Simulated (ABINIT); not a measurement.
# TaAlO4 (Cmmm): a self-consistent loop beyond G0W0, cycle by cycle, part 3 of 3

Wanted: G0W0 and self-consistent gaps of TaAlO4 (Cmmm), with the cost of the cycles.

ABINIT 10.8.3; LDA and many-body steps on it, plane waves. Known limits of the many-body steps: not at the basis limit; no spin-orbit coupling; coarse k mesh.

So far. Step 10 (evGW, cycle 1): Against G0W0 in ABINIT (2×2×4 mesh, 62 bands, screening to 106.1 eV, Godby-Needs plasmon pole), the gap moves by +0.755 eV. Step 13 (evGW, cycle 2): Against the cycle before, the gap moves by +0.060 eV.

## (14) Screening, 2×2×4 mesh, 62 bands, screening to 106.1 eV

This step: RPA screening on LDA, plane waves, norm-conserving pseudopotentials.

Input file run.abi:

```
acell 3*1.0 Angstrom
rprim 
  3.224356000000 -3.279989000000 0.000000000000
  3.224356000000 3.279989000000 0.000000000000
  0.000000000000 0.000000000000 3.013948000000
ntypat 3
znucl 73 13 8
natom 6
typat 1 2 3 3 3 3
xred 
  0.000000000000 0.000000000000 0.000000000000
  0.500000000000 0.500000000000 0.500000000000
  0.691802000000 0.691802000000 0.000000000000
  0.798437000000 0.201563000000 0.500000000000
  0.201563000000 0.798437000000 0.500000000000
  0.308198000000 0.308198000000 0.000000000000
pp_dirpath "pseudos"
pseudos "Ta.upf, Al.upf, O.upf"
ecut 36
ngkpt 2 2 4
nshiftk 1
shiftk 0 0 0
kptopt 1
chksymbreak 0
istwfk *1
occopt 1
irdwfk 1
optdriver 3
nband 62
ecuteps 3.9
inclvkb 2
awtr 1
symchi 1
gwcalctyp 10
mbpt_sciss 3.051 eV
nqptdm 1
qptdm 
  0 0 0
indata_prefix "in"
outdata_prefix "out"
tmpdata_prefix "tmp"
```

The run is started by

```sh
> OMP_NUM_THREADS=1 mpirun -n 8 abinit run.abi > log
```

Numbers of over 12 decimals in the logs are rounded to 6 here.

Log:

```text
.Version 10.8.3 of ABINIT. v10.8.2 released Aug 2026.

 Symmetries : space group Cm m m (# 65); Bravais oC (1-face-center ortho.)
[... echo of the input left out ...]
== DATASET  1 ==================================================================
-   mpi_nproc: 8, omp_nthreads: 1 (-1 if OMP is not activated)

--- !DatasetInfo
iteration_state: {dtset: 1, }
dimensions: {natom: 6, nkpt: 9, mband: 62, nsppol: 1, nspinor: 1, nspden: 1, mpw: 4468, }
cutoff_energies: {ecut:  36.0, pawecutdg:  -1.0, }
[...]
[... chi0 elements left out ...]
 For q-point:  0.000010 0.000020 0.000030
  dielectric constant =   4.1901
  dielectric constant without local fields =   4.4112

  Average fulfillment of the sum rule on Im[epsilon] for q-point    1 :     49.57  [%]
[... wings left out ...]
== END DATASET(S) ==============================================================
================================================================================

 -outvars: echo values of variables after computation  --------
           etotal      0.0000000000E+00
            nband          62
             nkpt           9
          spgroup          65
 [... the other variables as echoed above ...]

 Calculation completed.
```

Run time: 8.3 s. Hardware: 8 MPI ranks of Arm Neoverse V1, shared host; peak memory 1.4 GiB; 66 s of CPU time.

Numbers from this step:

```yaml
eps_infinity_with_local_fields_on_this_mesh_along_the_program_s_q_direction: 4.190
the_same_without_local_fields: 4.411
plasma_frequency: 29.41 eV
plane_waves_in_the_screening_matrix: 161
```

This screening uses the functional's bands under a rigid shift, the mean opening of the cycle before.

## (15) Screening, 2×2×4 mesh, 62 bands, screening to 106.1 eV

This step: RPA screening on LDA from quasiparticle energies, plane waves, norm-conserving pseudopotentials.

Edit run.abi of step 14 so:

```diff
@@ -33,7 +33,14 @@
 symchi 1
+irdqps 1
 gwcalctyp 10
-mbpt_sciss 3.051 eV
-nqptdm 1
+nqptdm 8
 qptdm 
-  0 0 0
+  0.5000000000 0.0000000000 0.0000000000
+  0.5000000000 0.5000000000 0.0000000000
+  0.0000000000 0.0000000000 0.2500000000
+  0.5000000000 0.0000000000 0.2500000000
+  0.5000000000 0.5000000000 0.2500000000
+  0.0000000000 0.0000000000 0.5000000000
+  0.5000000000 0.0000000000 0.5000000000
+  0.5000000000 0.5000000000 0.5000000000
 indata_prefix "in"
```

Input file mrgscr.stdin:

```
2
merged
q0_SCR
out_SCR
1
```

The run is started by

```sh
> OMP_NUM_THREADS=1 mpirun -n 8 abinit run.abi > log; mrgscr < mrgscr.stdin
```

Log:

```text
.Version 10.8.3 of ABINIT. v10.8.2 released Aug 2026.

 Symmetries : space group Cm m m (# 65); Bravais oC (1-face-center ortho.)
[... echo of the input left out ...]
== DATASET  1 ==================================================================
-   mpi_nproc: 8, omp_nthreads: 1 (-1 if OMP is not activated)

--- !DatasetInfo
iteration_state: {dtset: 1, }
dimensions: {natom: 6, nkpt: 9, mband: 62, nsppol: 1, nspinor: 1, nspden: 1, mpw: 4468, }
cutoff_energies: {ecut:  36.0, pawecutdg:  -1.0, }
[...]
q-point number  1        q = ( 0.500000, 0.000000, 0.000000) [r.l.u.]
--------------------------------------------------------------------------------
[... chi0 elements left out ...]
  Average fulfillment of the sum rule on Im[epsilon] for q-point    2 :     61.46  [%]

--------------------------------------------------------------------------------
  q-point number  2        q = ( 0.500000, 0.500000, 0.000000) [r.l.u.]
--------------------------------------------------------------------------------
[... chi0 elements left out ...]
  Average fulfillment of the sum rule on Im[epsilon] for q-point    3 :     57.71  [%]

 [... 6 further q-points ...]
```

Run time: 8.9 s. Hardware: 8 MPI ranks; peak memory 1.3 GiB; 70 s of CPU time.

This step gave:

```
plasma frequency                    : 29.41 eV
plane waves in the screening matrix : 161
```

This screening reads the quasiparticle levels of the cycle before.

## (16) evGW, cycle 3

This step: evGW on LDA, plane waves, norm-conserving pseudopotentials.

Edit run.abi of step 15 so:

```diff
@@ -27,12 +27,10 @@
 irdwfk 1
-optdriver 3
+optdriver 4
 nband 62
-ecuteps 3.9
-inclvkb 2
-awtr 1
-symchi 1
-irdqps 1
 gwcalctyp 10
-nqptdm 8
-qptdm 
+ecutsigx 36
+symsigma 1
+nkptgw 9
+kptgw 
+  0.0000000000 0.0000000000 0.0000000000
   0.5000000000 0.0000000000 0.0000000000
@@ -45,2 +43,16 @@
   0.5000000000 0.5000000000 0.5000000000
+bdgw 
+  9 25
+  9 25
+  9 25
+  9 25
+  9 25
+  9 25
+  9 25
+  9 25
+  9 25
+ecuteps 3.9
+irdscr 1
+ppmodel 1
+irdqps 1
 indata_prefix "in"
```

The run is started by

```sh
> OMP_NUM_THREADS=1 mpirun -n 8 abinit run.abi > log
```

Log:

```text
.Version 10.8.3 of ABINIT. v10.8.2 released Aug 2026.

 Symmetries : space group Cm m m (# 65); Bravais oC (1-face-center ortho.)
[... echo of the input left out ...]
== DATASET  1 ==================================================================
-   mpi_nproc: 8, omp_nthreads: 1 (-1 if OMP is not activated)

--- !DatasetInfo
iteration_state: {dtset: 1, }
dimensions: {natom: 6, nkpt: 9, mband: 62, nsppol: 1, nspinor: 1, nspden: 1, mpw: 4468, }
cutoff_energies: {ecut:  36.0, pawecutdg:  -1.0, }
[...]
.  kptgw no:  3; Maximum DeltaE = (  -0.004   0.000) for band index:  1
[...]
.  kptgw no:  8; Maximum DeltaE = (   0.003  -0.001) for band index:  7
.  kptgw no:  9; Maximum DeltaE = (  -0.001   0.001) for band index:  1

== END DATASET(S) ==============================================================
================================================================================

 -outvars: echo values of variables after computation  --------
           etotal      0.0000000000E+00
            nband          62
             nkpt           9
          spgroup          65
 [... the other variables as echoed above ...]

 Calculation completed.
```

It took 29 s on 8 MPI ranks; peak memory 2.4 GiB; 3.8 min of CPU time.

Numbers from this step:

* quasiparticle gap on the mesh: 4.463 eV
* gap of the density functional on the mesh: 1.715 eV
* k of the valence top: 0, 0, 0
* k of the conduction bottom: 0, 0, 0
* least direct quasiparticle gap on the computed points: 4.463 eV

Against the cycle before, the gap moves by +0.008 eV.

## (17) The runs together

Times are wall times on 8 MPI ranks of Arm Neoverse V1, shared host, good to a factor of about two. A run's time includes the screening step that it read.

```tsv
run	mesh	bands	screening cutoff (eV)	DFT gap (eV)	gap on the mesh (eV)	direct (eV)	ε∞ used	time
G0W0	2×2×4	62	106.1	1.715	3.640	3.640	5.47	18 s
evGW0, cycle 1	2×2×4	62	106.1	1.715	4.038	4.038	5.47	43 s
evGW0, cycle 2	2×2×4	62	106.1	1.715	3.919	3.919	5.47	43 s
evGW0, cycle 3	2×2×4	62	106.1	1.715	3.920	3.920	5.47	43 s
evGW, cycle 1	2×2×4	62	106.1	1.715	4.395	4.395	4.35	46 s
evGW, cycle 2	2×2×4	62	106.1	1.715	4.455	4.455	4.21	46 s
evGW, cycle 3	2×2×4	62	106.1	1.715	4.463	4.463	4.19	46 s
```

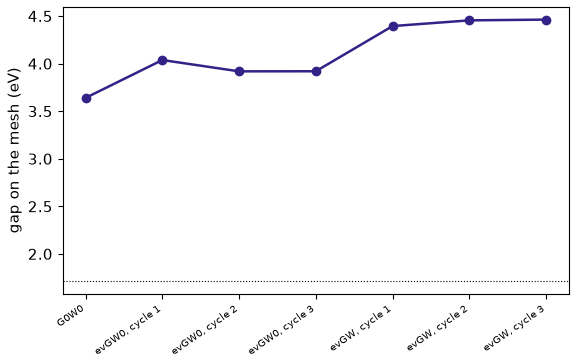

The gap through the cycles; the dotted line is the starting gap.

## (18) Results

```json
{
  "G0W0": "3.640 eV",
  "evGW0, cycle 1": "4.038 eV",
  "evGW0, cycle 2": "3.919 eV",
  "evGW0, cycle 3": "3.920 eV",
  "evGW, cycle 1": "4.395 eV",
  "evGW, cycle 2": "4.455 eV",
  "evGW, cycle 3": "4.463 eV",
  "known limits": "not at the basis limit; no spin-orbit coupling; coarse k mesh"
}
```

What this shows: Only the bands that the input lists are updated; the others, empty or deep, keep the functional's energies or take a rigid shift. The evGW loop starts from the last levels of evGW0, so its cycles and time come on top of those. evGW0 ends at 3.92 eV, +0.28 eV from G0W0, after 3 cycles that took 87 s beside the first screening; the last moved the gap by 0.001 eV. evGW ends at 4.46 eV, +0.82 eV from G0W0, after 3 cycles that took 2.3 min beside the first screening; the last moved the gap by 0.008 eV. The first cycle of evGW0 takes the full correction, without the factor Z, so it overshoots the one-shot value. Bands and cutoff are finite, so the gap is not at the basis limit. The miss can reach some tenths of an eV and take either sign; the mesh is an error of its own. The 2×2×4 mesh is coarse for this cell, which bears on the long-range parts of exchange and screening. In the updated screening the q = 0 part is built from Kohn-Sham bands under a rigid shift, the other q from the quasiparticle levels. The many-body steps are scalar-relativistic: spin-orbit coupling is not in them.

[Paths, hosts, dates, memory and timing lines, banners, echoed tables and standing remarks are left out of the program output.]

[Logs are printed without paths, hosts, clocks, repeated set-up lines and the standing remarks that a program may print on its own settings, such as how far it seeks lower states.]

[Runs of the session that timed out or met a known fault of the program may be left out.]

[Hosts, paths, dates, database ids (printed as entryN), source tags and the programs' standing remarks are cut or masked in the printed files.]

[G0W0 gaps are taken among the corrected bands and points alone; a level outside them can change the order at an edge.]

[Where the unnamed code stands beside ABINIT at settings called matched, ABINIT's density can come from a denser mesh and the files from another edition; pairs whose starting gaps differed by over 0.03 eV were left out, so agreement reads better than it is.]
